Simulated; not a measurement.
PI$_{3}$: single-point calculation

PI$_{3}$ (8 atoms in the cell), computed with DFT, PBE, plane waves, PAW, no spin polarisation (unnamed code).

The structure derives from a Materials Project entry. Figures and captions count atoms from 1; the log counts them from 0 in places.

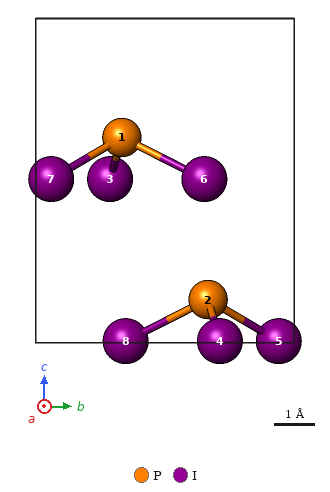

**Figure 1.** The structure (ball-and-stick view of the cell of the calculation, along the a axis; atoms are numbered from 1 in the order of the input).

Input:
```yaml
crystal:
  lattice:
    - [7.5507347025, 0.0, 0.0]
    - [-3.7753673512, 6.5391280696, 0.0]
    - [0.0, 0.0, 8.1935740187]
  atoms:
    - { symbol: P, position: [0.6666666667, 0.3333333333, 0.6327428018] }
    - { symbol: P, position: [0.3333333333, 0.6666666667, 0.1327428018] }
    - { symbol: I, position: [0.3478291883, 0.2876687657, 0.5044197294] }
    - { symbol: I, position: [0.6521708117, 0.7123312343, 0.0044197294] }
    - { symbol: I, position: [0.2876687657, 0.9398395774, 0.0044197294] }
    - { symbol: I, position: [0.9398395774, 0.6521708117, 0.5044197294] }
    - { symbol: I, position: [0.7123312343, 0.0601604226, 0.5044197294] }
    - { symbol: I, position: [0.0601604226, 0.3478291883, 0.0044197294] }
basis:
  ecutwfc: 420
kpoints:
  mp_grid: { grid: [6, 6, 4] }
hamiltonian:
  xc: pbe
  pseudopotentials: { kind: paw, source: jth }
scf:
  occupations: { method: gaussian, width: 0.02 }
output:
  forces: true
  eigenvalues: true
  stress: true
```

Launched with:
```bash
dft run input.yaml --threads 1 --pin off --max-ram 2560MiB --backend cpu --events-out ev --progress --plain --runs-dir out
```

Output:
```
Warning: basis.ecutwfc = 420 eV is below the records' recommended 840 eV, and the density's cutoff is lower with it unless basis.ecutrho_ratio is high enough to keep the records' density cutoff: compare with a run at a higher cutoff
Warning: [file] the checks of this P dataset prove no rule for summing its radial tables, as where they were carried onto another mesh than they were made on, and Gregory's rule is taken, under which a leading mesh point left out moves its sums only by what lay on the interval it spanned. That does not make them correct, and they differ from Quantum ESPRESSO's on this file; a re-export a fraction of a mesh step off can move them. hamiltonian.pseudopotentials.radial_quadrature: simpson_from_first_knot sums it by `pw.x`'s rule; on a PAW file no value gives `pw.x`'s numbers. What more to know: hamiltonian.pseudopotentials.radial_quadrature, in the input reference
Warning: [file] the checks of this I dataset prove no rule for summing its radial tables, as where they were carried onto another mesh than they were made on, and Gregory's rule is taken, under which a leading mesh point left out moves its sums only by what lay on the interval it spanned. That does not make them correct, and they differ from Quantum ESPRESSO's on this file; a re-export a fraction of a mesh step off can move them. hamiltonian.pseudopotentials.radial_quadrature: simpson_from_first_knot sums it by `pw.x`'s rule; on a PAW file no value gives `pw.x`'s numbers. What more to know: hamiltonian.pseudopotentials.radial_quadrature, in the input reference
Engine: dft, aarch64-unknown-linux-gnu
Pseudopotentials: kind: paw
Pseudopotential: P, paw, valence charge 5, recommended cutoff 840 eV (normal), P.paw
Pseudopotential: I, paw, valence charge 7, recommended cutoff 480 eV (normal), I.paw
Functional definition: PBE
  parameter kappa = 0.804
  parameter beta = 0.06672455060314922
  exchange = pbe_x(kappa = kappa, mu = beta*pi^2/3)
  correlation = pbe_c(beta = beta)
Crystal: 8 atoms, lattice volume = 404.560 Å³
Basis set: ecut = 420 eV, 7899 PW (Γ), exchange–correlation on 108×108×120 points (8 copies of the dense FFT grid, shifted against one another)
Bands: 34, of which v1, the nominal top of the filled ones, is band 26 counted from 1 (25 counted from 0)
Symmetry: 6 space group operations
Space group: P63 (ITA 173), of the structure as read, at distance tolerance 7.4e-5 Å
k-points: 24 of 144 (time reversal used)
Non-local potential: P, projectors of the file, l = 0: 2, l = 1: 2
Non-local potential: I, projectors of the file, l = 0: 2, l = 1: 2
PAW form: soft (Blöchl's): semilocal exchange-correlation on the pseudo side does not see the compensation charge
PAW one-centre angular grid: P, 110 points (default); XC on 89 of its mesh's 817 points in the sphere
PAW one-centre angular grid: I, 110 points (default); XC on 64 Gauss nodes
Initial density: superposition of atomic densities (chi_scale 0.1, normalization cell, long waves kept (reshape's long-wave potential 0.03 eV rms))
Initial wavefunctions: pseudopotential atomic-orbital guess
Functional: x = pbe(κ = 0.804, μ = 0.2195149727645171), c = pbe(β = 0.06672455060314922)
SCF iter   1: F=—  HF=-32443.669249 eV  |F-HF|=—  |Δ(HF+E_count)|=         —  Δρ=1.90e-2  dr2=1.58e0  ethr=3.10e-3  ⟨swp⟩=20.8  Hψ=8336  notcnv=0  defer=1
preconditioner: auto → Resta (q_TF=auto, 1.938 Å⁻¹)  ε∞=3.6  [insulator: Δε(μ)=2.373 eV  Ē_g=8.270 eV  σ=0.020 eV  W_gap=1.00  n_scr=58 (ndim 8)  ℏωp=13.3 eV  f_vac=0.046  D(μ)=0.00/eV (n_scr^D=0)  ε∞_Penn≈3.6]
SCF iter   2: F=—  HF=-32443.342340 eV  |F-HF|=—  |Δ(HF+E_count)|=   3.27e-1  Δρ=9.40e-3  dr2=3.22e-1  ethr=3.04e-3  ⟨swp⟩=3.0  Hψ=1253  notcnv=0  defer=3
SCF iter   3: F=—  HF=-32443.289468 eV  |F-HF|=—  |Δ(HF+E_count)|=   5.29e-2  Δρ=2.13e-3  dr2=2.81e-2  ethr=6.20e-4  ⟨swp⟩=3.8  Hψ=1748  notcnv=0
automatic band count: iteration 3 solves 32 bands in place of 34: the levels show a gap, and the empty bands left out lie too high to hold charge; the band table lists the bands solved (type scf.n_extra_bands for more)
SCF iter   4: F=—  HF=-32443.288193 eV  |F-HF|=—  |Δ(HF+E_count)|=   1.27e-3  Δρ=6.45e-4  dr2=2.35e-3  ethr=5.40e-5  ⟨swp⟩=3.7  Hψ=1597  notcnv=0
SCF iter   5: F=—  HF=-32443.289541 eV  |F-HF|=—  |Δ(HF+E_count)|=   1.35e-3  Δρ=1.43e-4  dr2=1.60e-4  ethr=4.51e-6  ⟨swp⟩=2.0  Hψ=1436  notcnv=0
SCF iter   6: F=—  HF=-32443.289602 eV  |F-HF|=—  |Δ(HF+E_count)|=   6.10e-5  Δρ=3.67e-5  dr2=1.14e-5  ethr=3.09e-7  ⟨swp⟩=2.1  Hψ=1320  notcnv=0
SCF iter   7: F=—  HF=-32443.289561 eV  |F-HF|=—  |Δ(HF+E_count)|=   4.14e-5  Δρ=1.21e-5  dr2=9.82e-7  ethr=2.19e-8  ⟨swp⟩=2.0  Hψ=1338  notcnv=0
SCF iter   8: F=-32443.289561 eV  HF=-32443.289561 eV  |F-HF|=4.26e-8  |Δ(HF+E_count)|=   6.79e-7  Δρ=2.01e-6  dr2=3.34e-8  ethr=1.92e-10  ⟨swp⟩=10.0  Hψ=5046  notcnv=0
SCF 1 converged in 8 iterations: F = -32443.289561 eV  dr2 = 3.34e-8
  greatest PAW one-centre occupation: 0.743 electrons in one spin orbital (limit 2), on the I atom at site 7 (counted from 0), in its partial waves of l = 0
SCF converged after 8 iterations
Free energy (F): -32443.289561 eV
Harris-Foulkes:  -32443.289561 eV  (|F-HF|=4.26e-8)
Internal energy: -32443.289561 eV  (E = F + TS)
E sigma→0 (E₀):  -32443.289561 eV
Fermi energy:    1.557740 eV
--- Per-component energies (eV) ---
  E_band       = -208.928774
  E_kinetic    = 685.051170
  E_local      = -750.501847  (includes V_loc(G=0)·N_el)
  E_nonlocal   = -257.964502
  E_hartree    = 429.720103
  E_xc         = -812.520223
  E_vxc        = -742.420814  (∫ρ·V_xc dr)
  E_paw        = -30004.820298  (= ΣΔE_a)
  E_vpaw       = -2.534601  (= ΣTr[D̂ρ^β])
  E_aug_tail   = -0.001910  (compensation charges beyond the density's cutoff)
  E_ewald      = -1732.252054
  E_smearing   = -0.000000  (= −TS)
  E_closure    = 0.000000  (closes the sum)
  Σ components = -32443.289561   (vs F -32443.289561, Δ=0.00e0)
--- Forces (eV/Å), atoms counted from 1 ---
  atom   1  P      0.00000000    -0.00000000     0.06811675
  atom   2  P     -0.00000000     0.00000000     0.06811675
  atom   3  I     -0.06041691    -0.00888346    -0.02270696
  atom   4  I      0.06041691     0.00888346    -0.02270696
  atom   5  I     -0.03790176     0.04788085    -0.02270696
  atom   6  I      0.02251515     0.05676431    -0.02270696
  atom   7  I      0.03790176    -0.04788085    -0.02270696
  atom   8  I     -0.02251515    -0.05676431    -0.02270696
  max |Σ_I F_I| component: 8.26e-6 eV/Å
--- Stress (GPa, compression-positive) ---
        0.156100       0.000000       0.000000
       -0.000000       0.156100       0.000000
        0.000000       0.000000       0.090329
  P = ⅓ Tr σ = 0.1342 GPa (1.342 kbar)
--- Band table (eV; the first three rows and the last of 24) ---
  k-point 0: bands = ["-12.4921", "-12.3821", "-11.0207", "-11.0207", "-11.0113", "-11.0113", "-8.0550", "-7.9284", "-3.1189", "-3.1189", "-3.0949", "-3.0949", "-2.3211", "-2.0186", "-0.7341", "-0.7341", "-0.6677", "-0.6677", "-0.4067", "-0.3916", "0.0889", "0.0889", "0.2115", "0.2258", "0.2258", "0.2771", "2.6905", "3.1113", "3.6264", "3.6264", "3.6648", "3.6648"]
  k-point 1: bands = ["-12.4765", "-12.3987", "-11.0242", "-11.0176", "-11.0144", "-11.0077", "-8.0361", "-7.9466", "-3.2283", "-3.2144", "-3.0064", "-2.9860", "-2.2754", "-2.0645", "-0.8477", "-0.8008", "-0.5831", "-0.5366", "-0.3823", "-0.3576", "0.1041", "0.1430", "0.1938", "0.1989", "0.2033", "0.2517", "2.7405", "3.0446", "3.3945", "3.4405", "3.7799", "3.7927"]
  k-point 2: bands = ["-12.4381", "-12.4381", "-11.0229", "-11.0229", "-11.0089", "-11.0089", "-7.9909", "-7.9909", "-3.2692", "-3.2692", "-2.9523", "-2.9523", "-2.1695", "-2.1695", "-0.8684", "-0.8684", "-0.4992", "-0.4992", "-0.3386", "-0.3386", "0.1557", "0.1557", "0.1571", "0.1571", "0.2232", "0.2232", "2.8842", "2.8842", "3.2988", "3.2988", "3.8172", "3.8172"]
  k-point 23: bands = ["-12.3837", "-12.3837", "-11.1232", "-11.1232", "-11.0368", "-11.0368", "-7.8571", "-7.8571", "-3.1925", "-3.1925", "-2.9979", "-2.9979", "-2.0446", "-2.0446", "-0.9437", "-0.9437", "-0.7847", "-0.7847", "-0.2571", "-0.2571", "-0.1770", "-0.1770", "0.1438", "0.1438", "0.3377", "0.3377", "2.8536", "2.8536", "3.5706", "3.5706", "3.9275", "3.9275"]
```

Summary:

| quantity | value |
| --- | --- |
| outcome | converged |
| space group (tolerance 0.01 Å) | P6₃ (173) |
| electrons treated | 52 |
| free energy | −32443.2896 eV |
| Fermi energy | 1.558 eV |
| gap on the k-point mesh | 2.27 eV |
| pressure | 0.13 GPa |
| largest force (length of the vector) | 0.068 eV/Å |
| hardware | 1 thread of Arm Neoverse V2, 24 GiB of memory available, shared host |
| wall time | 24 s |
| peak memory | 0.56 GiB |

Notes:

Settings chosen away from the usual ones: hamiltonian.pseudopotentials set to {"kind": "paw", "source": "jth"}. These settings are looser than, or depart from, a standard set-up, so the numbers are not reference values for this system. Notes on the run: the cutoff is below the recommended one.
